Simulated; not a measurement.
# Bands of P along high-symmetry lines by LDA, PBEsol and r²SCAN

A single layer of P with a rectangular cell, 2.1 Å from its lowest to its highest nuclei, a = 3.286 Å and b = 4.433 Å in the plane. The same cell and path were run with LDA, PBEsol and r²SCAN. Each set has its zero at its own valence-band top.

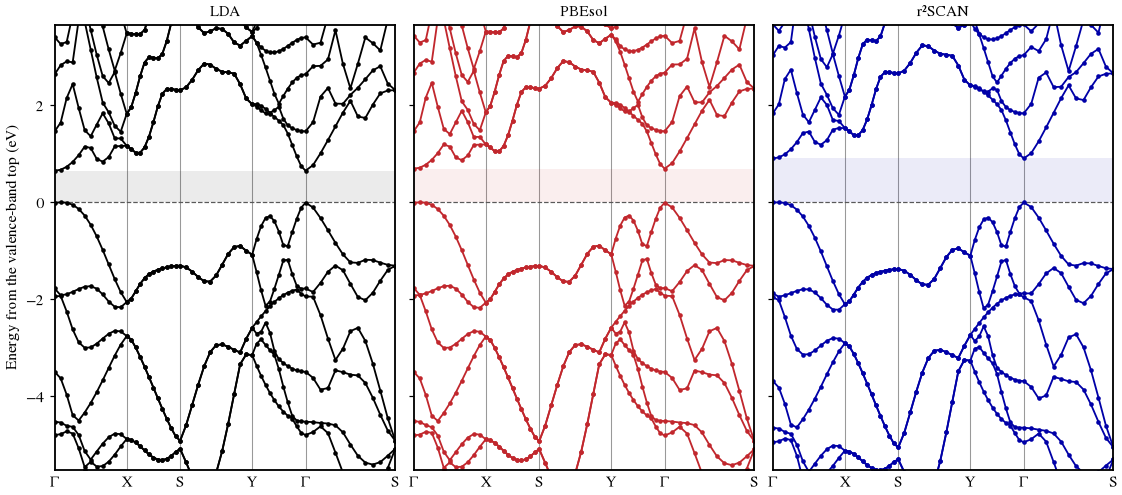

| functional | gap on the path (eV) | smallest vertical gap (eV) | valence top | conduction bottom |
| --- | --- | --- | --- | --- |
| LDA | 0.65 | 0.66 | between Γ and X (about 8 % of the way from Γ) | Γ |
| PBEsol | 0.69 | 0.70 | between Γ and X (about 8 % of the way from Γ) | Γ |
| r²SCAN | 0.91 | 0.91 | between Γ and X (about 8 % of the way from Γ) | Γ |

r²SCAN gives the widest gap on this path, 0.91 eV, and LDA the narrowest, 0.65 eV: 0.26 eV apart. Both band edges stay at the same points.

Values given without a source come from calculations.

Wall times of the underlying runs (SCF, optical response and bands, P, 4 atoms, k-mesh 8×6×1, dense mesh 16×12×1), all on 4 threads of Intel Xeon at 2.60GHz (Ice Lake), shared host:

| level | cutoff | wall time |
| --- | --- | --- |
| PBEsol | 420 eV | 23 s |
| LDA | 420 eV | 25 s |
| r2SCAN | 500 eV | 55 s |
